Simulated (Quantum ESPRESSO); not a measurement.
# CaSe (Fm-3m): potentials for phonons

Wanted: the same phonon run on CaSe (Fm-3m) at several levels.

Main program and level: Quantum ESPRESSO 7.5; DFT LDA, scalar-relativistic, plane waves, GBRV ultrasoft pseudopotentials.

The database entry behind the starting cell differs from later determinations by our own check (0.1 to 0.3 % short, probably kX units), so it need not match the best structure at ambient conditions.

### Step 1. Starting point

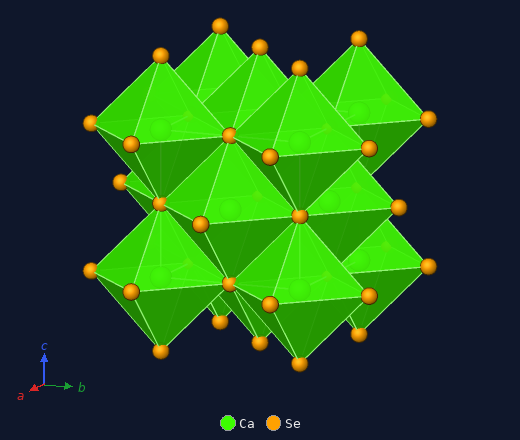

Start, viewed slightly off an axis; calcium green, selenium orange. This picture shows the conventional cell, with its axes. Some periodic images of atoms are drawn too.

### Step 2. A probe with smearing

A cheap run with smearing and empty bands tells whether the crystal has a gap, which decides between fixed occupations and smearing later on.

probe.in reads:

```
&control
   calculation = 'scf'
   prefix = 'x'
   outdir = './tmp'
   pseudo_dir = './pseudo'
   tprnfor = .true.
   tstress = .true.
   verbosity = 'high'
/
&system
   ibrav = 0
   nat = 2
   ntyp = 2
   ecutwfc = 40.0
   ecutrho = 240.0
   occupations = 'smearing'
   smearing = 'gaussian'
   degauss = 0.01
/
&electrons
   conv_thr = 1.0d-07
   mixing_beta = 0.7
   electron_maxstep = 100
/
ATOMIC_SPECIES
 Ca     40.0780  Ca.upf
 Se     78.9710  Se.upf
CELL_PARAMETERS angstrom
     0.000000000    2.956000000    2.956000000
     2.956000000    0.000000000    2.956000000
     2.956000000    2.956000000    0.000000000
ATOMIC_POSITIONS crystal
 Ca     0.000000000   0.000000000   0.000000000
 Se     0.500000000   0.500000000   0.500000000
K_POINTS automatic
 6 6 6 0 0 0
```

On the command line:

```sh
$ OMP_NUM_THREADS=1 mpirun -n 4 pw.x -nk 4 -in probe.in > probe.out
```

Log:

```text
[banners, grids, parts of the stress and lines that vanish by symmetry left out]
Program PWSCF v.7.5
     Message from routine setup:
     using ibrav=0 with symmetry is DISCOURAGED, use correct ibrav instead
[...]
kinetic-energy cutoff     =      40.0000  Ry
     charge density cutoff     =     240.0000  Ry
     scf convergence threshold =      1.0E-07
[...]
Exchange-correlation= SLA  PZ   NOGX NOGC
                           (   1   1   0   0   0   0   0)
[...]
48 Sym. Ops., with inversion, found
[...]
(     0          1          0      )
                  (     0          0          1      )
[...]
( -0.0000000  1.0000000  0.0000000 )
                  ( -0.0000000  0.0000000  1.0000000 )
[...]
(     1          0         -1      )
                  (     0          0         -1      )
[...]
(  0.0000000 -1.0000000 -0.0000000 )
[...]
(    -1          1          0      )
                  (     0          1         -1      )
[...]
( -1.0000000  0.0000000 -0.0000000 )
                  ( -0.0000000  1.0000000 -0.0000000 )
[...]
number of k points=    16  Gaussian smearing, width (Ry)=  0.0100
[...]
End of self-consistent calculation
[...]
the Fermi energy is     7.0712 ev
!    total energy              =    -118.40402745 Ry
[...]
convergence has been achieved in   6 iterations
[...]
atom    1 type  1   force =    -0.00000000   -0.00000000    0.00000000
     atom    2 type  2   force =    -0.00000000    0.00000000    0.00000000
[...]
Total force =     0.000000     Total SCF correction =     0.000000
[...]
total   stress  (Ry/bohr**3)                   (kbar)     P=      -31.21
[...]
XML data file, charge density, pseudopotentials, collected wavefunctions

   JOB DONE.
```

Wall time 2.6 s (4 MPI ranks of Arm Neoverse V1, shared host); 10 s of CPU time.

Numbers from this step:

| Quantity | Value |
| --- | --- |
| volume per atom | 25.83 Å³ |
| pressure | -3.121 GPa |
| gap on the k-mesh | 1.866 eV |

A gap of 1.9 eV opens on this mesh, so the crystal is taken as an insulator; the start stands at -3.1 GPa.

### Step 3. Relaxing the cell and atoms

The harmonic expansion starts where the forces on the atoms vanish, and stress shifts the frequencies, so cell and atoms are relaxed with tight thresholds.

relax.in reads:

```
&control
   calculation = 'vc-relax'
   prefix = 'x'
   outdir = './tmp'
   pseudo_dir = './pseudo'
   tprnfor = .true.
   tstress = .true.
   forc_conv_thr = 2.0d-05
   etot_conv_thr = 1.0d-07
   nstep = 40
/
&system
   ibrav = 0
   nat = 2
   ntyp = 2
   ecutwfc = 40.0
   ecutrho = 240.0
   occupations = 'fixed'
   nbnd = 10
/
&electrons
   conv_thr = 1.0d-11
   mixing_beta = 0.7
   electron_maxstep = 100
/
&ions
/
&cell
   press_conv_thr = 0.2
/
ATOMIC_SPECIES
 Ca     40.0780  Ca.upf
 Se     78.9710  Se.upf
CELL_PARAMETERS angstrom
     0.000000000    2.956000000    2.956000000
     2.956000000    0.000000000    2.956000000
     2.956000000    2.956000000    0.000000000
ATOMIC_POSITIONS crystal
 Ca     0.000000000   0.000000000   0.000000000
 Se     0.500000000   0.500000000   0.500000000
K_POINTS automatic
 8 8 8 0 0 0
```

On the command line:

```sh
$ OMP_NUM_THREADS=1 mpirun -n 4 pw.x -nk 4 -in relax.in > relax.out
```

Log:

```text
[banners, grids, parts of the stress and lines that vanish by symmetry left out]
[banner, memory and clock lines left out]
Program PWSCF v.7.5

[...]
kinetic-energy cutoff     =      40.0000  Ry
     charge density cutoff     =     240.0000  Ry
     scf convergence threshold =      1.0E-11
[...]
energy convergence thresh.=      1.0E-07
     force convergence thresh. =      2.0E-05
     press convergence thresh. =      2.0E-01
     Exchange-correlation= SLA  PZ   NOGX NOGC
                           (   1   1   0   0   0   0   0)
[...]
48 Sym. Ops., with inversion, found
[...]
number of k points=    29
[...]
End of self-consistent calculation
[...]
highest occupied, lowest unoccupied level (ev):     5.7686    7.6368
!    total energy              =    -118.40410361 Ry
[...]
convergence has been achieved in  11 iterations
[...]
atom    1 type  1   force =     0.00000000    0.00000000   -0.00000000
     atom    2 type  2   force =    -0.00000000    0.00000000   -0.00000000
     Total force =     0.000000     Total SCF correction =     0.000000
[...]
total   stress  (Ry/bohr**3)                   (kbar)     P=      -31.32
[...]
number of bfgs steps    =   0
[...]
CELL_PARAMETERS (angstrom)
[...]
ATOMIC_POSITIONS (crystal)
Ca              -0.0000000000       -0.0000000000        0.0000000000
Se               0.5000000000        0.5000000000        0.5000000000
[...]
New effective cutoffs (rho, wfc):  241.69   40.42
[...]
End of self-consistent calculation
[...]
highest occupied, lowest unoccupied level (ev):     5.9383    7.7670
!    total energy              =    -118.40513799 Ry
[...]
convergence has been achieved in   8 iterations
[...]
atom    1 type  1   force =     0.00000000   -0.00000000   -0.00000000
     atom    2 type  2   force =     0.00000000    0.00000000   -0.00000000
     Total force =     0.000000     Total SCF correction =     0.000000
[...]
total   stress  (Ry/bohr**3)                   (kbar)     P=      -24.01
[...]
number of bfgs steps    =   1
[...]
CELL_PARAMETERS (angstrom)
[...]
ATOMIC_POSITIONS (crystal)
Ca              -0.0000000000       -0.0000000000        0.0000000000
Se               0.5000000000        0.5000000000        0.5000000000
[...]
New effective cutoffs (rho, wfc):  245.61   41.07
[...]
End of self-consistent calculation
[...]
highest occupied, lowest unoccupied level (ev):     6.2005    7.9662
!    total energy              =    -118.40614257 Ry
[...]
convergence has been achieved in  10 iterations
[...]
atom    1 type  1   force =    -0.00000000   -0.00000000    0.00000000
     atom    2 type  2   force =     0.00000000    0.00000000   -0.00000000
     Total force =     0.000000     Total SCF correction =     0.000000
[...]
total   stress  (Ry/bohr**3)                   (kbar)     P=      -11.95
[...]
number of bfgs steps    =   2
[...]
CELL_PARAMETERS (angstrom)
[...]
ATOMIC_POSITIONS (crystal)
[...]
New effective cutoffs (rho, wfc):  249.48   41.72
[...]
End of self-consistent calculation
[...]
highest occupied, lowest unoccupied level (ev):     6.4612    8.1620
!    total energy              =    -118.40642561 Ry
[...]
convergence has been achieved in  10 iterations
[...]
atom    1 type  1   force =     0.00000000    0.00000000    0.00000000
     atom    2 type  2   force =     0.00000000   -0.00000000   -0.00000000
     Total force =     0.000000     Total SCF correction =     0.000000
[...]
total   stress  (Ry/bohr**3)                   (kbar)     P=        0.96
[...]
number of bfgs steps    =   3
[...]
CELL_PARAMETERS (angstrom)
[...]
ATOMIC_POSITIONS (crystal)
[...]
New effective cutoffs (rho, wfc):  249.19   41.67
[...]
End of self-consistent calculation
[...]
highest occupied, lowest unoccupied level (ev):     6.4417    8.1475
!    total energy              =    -118.40642928 Ry
[...]
convergence has been achieved in   9 iterations
[...]
atom    1 type  1   force =    -0.00000000    0.00000000   -0.00000000
     atom    2 type  2   force =     0.00000000   -0.00000000    0.00000000
     Total force =     0.000000     Total SCF correction =     0.000000
[...]
total   stress  (Ry/bohr**3)                   (kbar)     P=       -0.03
[...]
number of bfgs steps    =   4
[...]
small trust_radius: resetting bfgs history
[...]
CELL_PARAMETERS (angstrom)
[...]
ATOMIC_POSITIONS (crystal)
[...]
New effective cutoffs (rho, wfc):  249.19   41.67
[...]
End of self-consistent calculation
[...]
highest occupied, lowest unoccupied level (ev):     6.4419    8.1476
!    total energy              =    -118.40642928 Ry
[...]
convergence has been achieved in   3 iterations
[...]
atom    1 type  1   force =     0.00000000    0.00000000    0.00000000
     atom    2 type  2   force =     0.00000000    0.00000000   -0.00000000
     Total force =     0.000000     Total SCF correction =     0.000000
[...]
total   stress  (Ry/bohr**3)                   (kbar)     P=       -0.02
[...]
bfgs converged in   6 scf cycles and   5 bfgs steps
[...]
End of BFGS Geometry Optimization
     Final enthalpy           =    -118.4064292778 Ry
     File ./tmp/x.bfgs deleted, as requested
[...]
CELL_PARAMETERS (angstrom)
[...]
ATOMIC_POSITIONS (crystal)
Ca              -0.0000000000       -0.0000000000        0.0000000000
Se               0.5000000000        0.5000000000        0.5000000000
[...]
Final scf calculation at the relaxed structure.
[...]
kinetic-energy cutoff     =      40.0000  Ry
     charge density cutoff     =     240.0000  Ry
     scf convergence threshold =      1.0E-13
[...]
press convergence thresh. =      2.0E-01
     Exchange-correlation= SLA  PZ   NOGX NOGC
                           (   1   1   0   0   0   0   0)
[...]
48 Sym. Ops., with inversion, found
[...]
number of k points=    29
[...]
c_bands:  1 eigenvalues not converged
[...]
End of self-consistent calculation
[...]
highest occupied, lowest unoccupied level (ev):     6.4419    8.1476
!    total energy              =    -118.40639140 Ry
[...]
convergence has been achieved in  12 iterations
[...]
atom    1 type  1   force =     0.00000000   -0.00000000   -0.00000000
     atom    2 type  2   force =    -0.00000000    0.00000000    0.00000000
     Total force =     0.000000     Total SCF correction =     0.000000
[...]
total   stress  (Ry/bohr**3)                   (kbar)     P=       -0.05
[...]
XML data file, charge density, pseudopotentials, collected wavefunctions
```

The job ended after 20 s (4 MPI ranks).

Step by step:

```csv
step,energy less that of the first step (eV),largest force (eV/Å),pressure (GPa),volume (Å³)
1,0.0000,0.0000,-3.13,51.66
2,-0.0141,0.0000,-2.40,50.84
3,-0.0277,0.0000,-1.19,49.62
4,-0.0316,0.0000,0.10,48.48
5,-0.0316,0.0000,0.00,48.56
6,-0.0316,0.0000,0.00,48.56
7,-0.0311,0.0000,-0.01,48.56
```

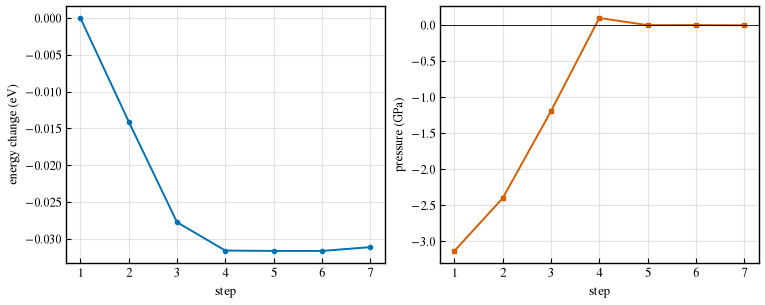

Energy and pressure along the relaxation.

| conventional cell, symmetrised | before | after | change |
| --- | --- | --- | --- |
| a (Å) | 5.912 | 5.791 | -2.0 % |
| b (Å) | 5.912 | 5.791 | -2.0 % |
| c (Å) | 5.912 | 5.791 | -2.0 % |
| volume (Å³/atom) | 25.83 | 24.28 | -6.0 % |

The relaxed structure:

```cif
data_structure
_symmetry_space_group_name_H-M 'P 1'
_symmetry_Int_Tables_number 1
_cell_length_a 4.0951
_cell_length_b 4.0951
_cell_length_c 4.0951
_cell_angle_alpha 60.000
_cell_angle_beta 60.000
_cell_angle_gamma 60.000
_cell_volume 48.56
loop_
_atom_site_label
_atom_site_type_symbol
_atom_site_fract_x
_atom_site_fract_y
_atom_site_fract_z
_atom_site_occupancy
Ca1 Ca 0.00000 0.00000 0.00000 1
Se2 Se 0.50000 0.50000 0.50000 1
```

The last row of the table of steps is pw.x's closing run on a basis chosen anew for the final cell, so its energy can jump.

Numbers from this step:

```
volume per atom   : 24.28 Å³
pressure          : -0.005 GPa
gap on the k-mesh : 1.706 eV
```

The volume changes by -6.0 % from the cell with which this run began.

### Step 4. Self-consistent run for the response

Perturbation theory inherits every error of the wavefunctions, so the threshold is set near the limit of the arithmetic. With a gap, occupations are fixed, which also allows the response to an electric field.

scf.in reads:

```
&control
   calculation = 'scf'
   prefix = 'x'
   outdir = './tmp'
   pseudo_dir = './pseudo'
   tprnfor = .true.
   tstress = .true.
/
&system
   ibrav = 0
   nat = 2
   ntyp = 2
   ecutwfc = 40.0
   ecutrho = 240.0
   occupations = 'fixed'
   nbnd = 10
/
&electrons
   conv_thr = 1.0d-12
   mixing_beta = 0.7
   electron_maxstep = 100
/
ATOMIC_SPECIES
 Ca     40.0780  Ca.upf
 Se     78.9710  Se.upf
CELL_PARAMETERS angstrom
     0.000000000    2.895646382    2.895646382
     2.895646382    0.000000000    2.895646382
     2.895646382    2.895646382    0.000000000
ATOMIC_POSITIONS crystal
 Ca     0.000000000   0.000000000   0.000000000
 Se     0.500000000   0.500000000   0.500000000
K_POINTS automatic
 8 8 8 0 0 0
```

On the command line:

```sh
$ OMP_NUM_THREADS=1 mpirun -n 4 pw.x -nk 4 -in scf.in > scf.out
```

Log:

```text
[banners, grids, parts of the stress and lines that vanish by symmetry left out]
[banner, memory and clock lines left out]
Program PWSCF v.7.5

[...]
kinetic-energy cutoff     =      40.0000  Ry
     charge density cutoff     =     240.0000  Ry
     scf convergence threshold =      1.0E-12
[...]
Exchange-correlation= SLA  PZ   NOGX NOGC
                           (   1   1   0   0   0   0   0)
[...]
48 Sym. Ops., with inversion, found
[...]
number of k points=    29
[...]
End of self-consistent calculation
[...]
highest occupied, lowest unoccupied level (ev):     6.4419    8.1476
!    total energy              =    -118.40639140 Ry
[...]
convergence has been achieved in  12 iterations
[...]
atom    1 type  1   force =     0.00000000   -0.00000000   -0.00000000
     atom    2 type  2   force =     0.00000000   -0.00000000    0.00000000
     Total force =     0.000000     Total SCF correction =     0.000000
[...]
total   stress  (Ry/bohr**3)                   (kbar)     P=       -0.05
[...]
XML data file, charge density, pseudopotentials, collected wavefunctions
```

Elapsed: 4.5 s, on 4 MPI ranks; 18 s of CPU time.

The cell stands at -0.005 GPa, close enough for phonons.

(Continued in part 2 of 3.)

[Host names and launcher messages were left out of these logs when they were recorded.]

[Logs are printed without paths, hosts, clocks, repeated set-up lines and the standing remarks that a program may print on its own settings, such as how far it seeks lower states.]

[Hosts, paths, dates, database ids (printed as entryN), source tags and the programs' standing remarks are cut or masked in the printed files.]
